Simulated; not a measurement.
# Single-point calculation of Mg

Mg (P6/mmm, 1 atom in the cell), computed with DFT PBE, scalar-relativistic, plane waves, PAW, no spin polarisation.

The structure derives from a Materials Project entry. It belongs to a series of runs on one base structure; here: as before, with the keys of group bands set back to the reference's. Figures and captions count atoms from 1; the log counts them from 0 in places.

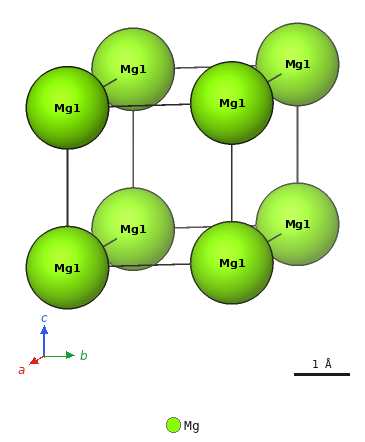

*The structure as given in the input (spheres-only view of the cell of the calculation, seen slightly off an axis; atoms are numbered from 1 in the order of the input).*

Input
```yaml
crystal:
  lattice:
    - [3.0502998005, 0.0, 0.0]
    - [-1.5251499003, 2.6416371164, 0.0]
    - [0.0, 0.0, 3.04483757]
  atoms:
    - { symbol: Mg, position: [0.0, 0.0, 0.0] }
basis:
  ecutwfc: "33 Ry"
kpoints:
  mp_grid: { grid: [9, 9, 8] }
hamiltonian:
  xc: pbe
scf:
  occupations: { method: gaussian, width: 0.0037 }
  mixing: { algorithm: msr1, ndim: 12 }
  initial_density: { chi_scale: 0, normalization: atom }
  max_iter: 15
  convergence: { dr2_threshold: "1e-20 eV" }
output:
  forces: true
  stress: true
  eigenvalues: true
```

Launch command:
```bash
dft run input.yaml --threads 1 --pin off --max-ram 1331MiB --backend cpu --events-out ev --progress --plain --runs-dir out
```

Log
```
Engine: dft, x86_64-unknown-linux-gnu
Pseudopotentials: kind: paw
Pseudopotential: Mg, paw, valence charge 10, recommended cutoff 420 eV (normal), Mg.paw
Functional definition: PBE
  parameter kappa = 0.804
  parameter beta = 0.06672455060314922
  exchange = pbe_x(kappa = kappa, mu = beta*pi^2/3)
  correlation = pbe_c(beta = beta)
Crystal: 1 atoms, lattice volume = 24.535 Å³
Basis set: ecut = 448.987873058802 eV, 527 PW (Γ), exchange–correlation on 48×48×48 points (8 copies of the dense FFT grid, shifted against one another)
Bands: 9, of which v1, the nominal top of the filled ones, is band 5 counted from 1 (4 counted from 0)
Symmetry: 24 space group operations
Space group: P6/mmm (ITA 191), of the structure as read, at distance tolerance 2.9e-5 Å
k-points: 60 of 648
Non-local potential: Mg, projectors of the file, l = 0: 3, l = 1: 2, l = 2: 1
PAW form: soft (Blöchl's): semilocal exchange-correlation on the pseudo side does not see the compensation charge
PAW one-centre angular grid: Mg, 110 points (default); XC on 64 Gauss nodes
Initial density: superposition of atomic densities (neutral atoms: chi_scale 0, normalization atom)
Initial wavefunctions: pseudopotential atomic-orbital guess
Functional: x = pbe(κ = 0.804, μ = 0.2195149727645171), c = pbe(β = 0.06672455060314922)
SCF iter   1: F=—  HF=-1923.582045 eV  |F-HF|=—  |Δ(HF+E_count)|=         —  Δρ=1.16e-2  dr2=5.07e-2  ethr=3.10e-3  ⟨swp⟩=6.8  Hψ=3994  notcnv=0
preconditioner: auto → none  [insulator: Δε(μ)=0.030 eV  Ē_g=9.592 eV  σ=0.004 eV  W_gap=0.64  n_scr=2 (ndim 12)  ℏωp=10.6 eV  f_vac=0.000  D(μ)=4.53/eV (n_scr^D=70)  ε∞_Penn≈2.2]
SCF iter   2: F=—  HF=-1923.574566 eV  |F-HF|=—  |Δ(HF+E_count)|=   7.48e-3  Δρ=5.64e-3  dr2=1.13e-2  ethr=5.07e-4  ⟨swp⟩=2.0  Hψ=1240  notcnv=0  defer=9
SCF iter   3: F=—  HF=-1923.572658 eV  |F-HF|=—  |Δ(HF+E_count)|=   1.91e-3  Δρ=1.98e-4  dr2=5.71e-6  ethr=1.13e-4  ⟨swp⟩=2.0  Hψ=756  notcnv=0  defer=10
SCF iter   4: F=—  HF=-1923.572667 eV  |F-HF|=—  |Δ(HF+E_count)|=   8.71e-6  Δρ=7.26e-5  dr2=6.03e-7  ethr=5.71e-8  ⟨swp⟩=2.0  Hψ=1038  notcnv=0  defer=10
SCF iter   5: F=—  HF=-1923.572668 eV  |F-HF|=—  |Δ(HF+E_count)|=   7.74e-7  Δρ=7.97e-6  dr2=1.67e-8  ethr=6.03e-9  ⟨swp⟩=2.8  Hψ=827  notcnv=0  defer=10
SCF iter   6: F=—  HF=-1923.572668 eV  |F-HF|=—  |Δ(HF+E_count)|=   4.30e-9  Δρ=1.48e-6  dr2=5.73e-10  ethr=1.67e-10  ⟨swp⟩=2.1  Hψ=838  notcnv=0  defer=10
SCF iter   7: F=—  HF=-1923.572668 eV  |F-HF|=—  |Δ(HF+E_count)|=  3.27e-11  Δρ=9.11e-8  dr2=1.23e-12  ethr=5.73e-12  ⟨swp⟩=2.0  Hψ=706  notcnv=0  defer=10
SCF iter   8: F=—  HF=-1923.572668 eV  |F-HF|=—  |Δ(HF+E_count)|=  6.82e-13  Δρ=5.22e-9  dr2=2.44e-15  ethr=1.23e-14 (applied; sched 1.00e-12)  ⟨swp⟩=2.0  Hψ=833  notcnv=0  defer=10
SCF iter   9: F=—  HF=-1923.572668 eV  |F-HF|=—  |Δ(HF+E_count)|=  4.55e-13  Δρ=2.10e-10  dr2=4.52e-18  ethr=2.44e-17 (applied; sched 1.00e-12)  ⟨swp⟩=2.2  Hψ=833  notcnv=0  defer=10
SCF iter  10: F=-1923.572668 eV  HF=-1923.572668 eV  |F-HF|=4.55e-13  |Δ(HF+E_count)|=  6.82e-13  Δρ=5.03e-12  dr2=6.15e-21  ethr=1.00e-12  ⟨swp⟩=1.7  Hψ=1444  notcnv=0
SCF 1 converged in 10 iterations: F = -1923.572668 eV  dr2 = 6.15e-21
  greatest PAW one-centre occupation: 1.000 electrons in one spin orbital (limit 2), on the Mg atom at site 0 (counted from 0), in its partial waves of l = 0
```

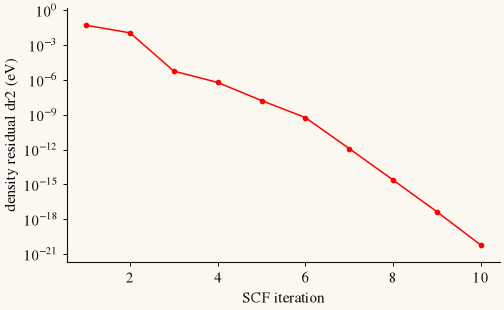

*Convergence of the self-consistent field: density residual dr2 against the SCF iteration.*

The residual falls at every step.

```
SCF converged after 10 iterations
Free energy (F): -1923.572668 eV
Harris-Foulkes:  -1923.572668 eV  (|F-HF|=4.55e-13)
Internal energy: -1923.572648 eV  (E = F + TS)
E sigma→0 (E₀):  -1923.572658 eV
Entropy (-TS):   -0.000019 eV (-0.019 meV/atom)
Fermi energy:    5.168220 eV
--- Per-component energies (eV) ---
  E_band       = -363.629077
  E_kinetic    = 74.629813
  E_local      = -1662.132251  (includes V_loc(G=0)·N_el)
  E_nonlocal   = 95.969991
  E_hartree    = 596.388947
  E_xc         = -28.228354
  E_vxc        = -36.413187  (∫ρ·V_xc dr)
  E_paw        = -292.618500  (= ΣΔE_a)
  E_vpaw       = -28.461333  (= ΣTr[D̂ρ^β])
  E_aug_tail   = -0.000004  (compensation charges beyond the density's cutoff)
  E_ewald      = -707.582291
  E_smearing   = -0.000019  (= −TS)
  E_closure    = -0.000000  (closes the sum)
  Σ components = -1923.572668   (vs F -1923.572668, Δ=0.00e0)
--- Forces (eV/Å), atoms counted from 1 ---
  atom   1  Mg     0.00000000     0.00000000     0.00000000
  max |Σ_I F_I| component: 2.47e-32 eV/Å
--- Stress (GPa, compression-positive) ---
        1.610319      -0.000000       0.000000
       -0.000000       1.610319       0.000000
        0.000000       0.000000       0.581795
  P = ⅓ Tr σ = 1.2675 GPa (12.675 kbar)
--- Band table (eV; the first three rows and the last of 60) ---
  k-point 0: bands = ["-71.0061", "-37.7591", "-37.7347", "-37.7347", "-1.5568", "13.0809", "13.8245", "17.6338", "17.6338"]
  k-point 1: bands = ["-71.0058", "-37.7632", "-37.7343", "-37.7343", "-1.3039", "10.1664", "16.8492", "17.8455", "17.8455"]
  k-point 2: bands = ["-71.0052", "-37.7732", "-37.7336", "-37.7336", "-0.5504", "7.2086", "18.4496", "18.4496", "19.4721"]
  k-point 59: bands = ["-71.0001", "-37.7811", "-37.7601", "-37.7601", "8.1351", "8.1351", "8.8031", "9.8844", "9.8844"]
```

Key numbers

```json
{"quantity": "outcome", "value": "converged"}
{"quantity": "space group (tolerance 0.01 Å)", "value": "P6/mmm (191)"}
{"quantity": "electrons treated", "value": "10"}
{"quantity": "free energy", "value": "−1923.5727 eV"}
{"quantity": "Fermi energy", "value": "5.168 eV"}
{"quantity": "gap on the k-point mesh", "value": "none (metallic)"}
{"quantity": "pressure", "value": "1.27 GPa"}
{"quantity": "largest force (length of the vector)", "value": "under 0.001 eV/Å"}
{"quantity": "hardware", "value": "1 thread of an x86-64 CPU, shared host"}
{"quantity": "wall time", "value": "2.4 s"}
{"quantity": "peak memory", "value": "0.26 GiB"}
```
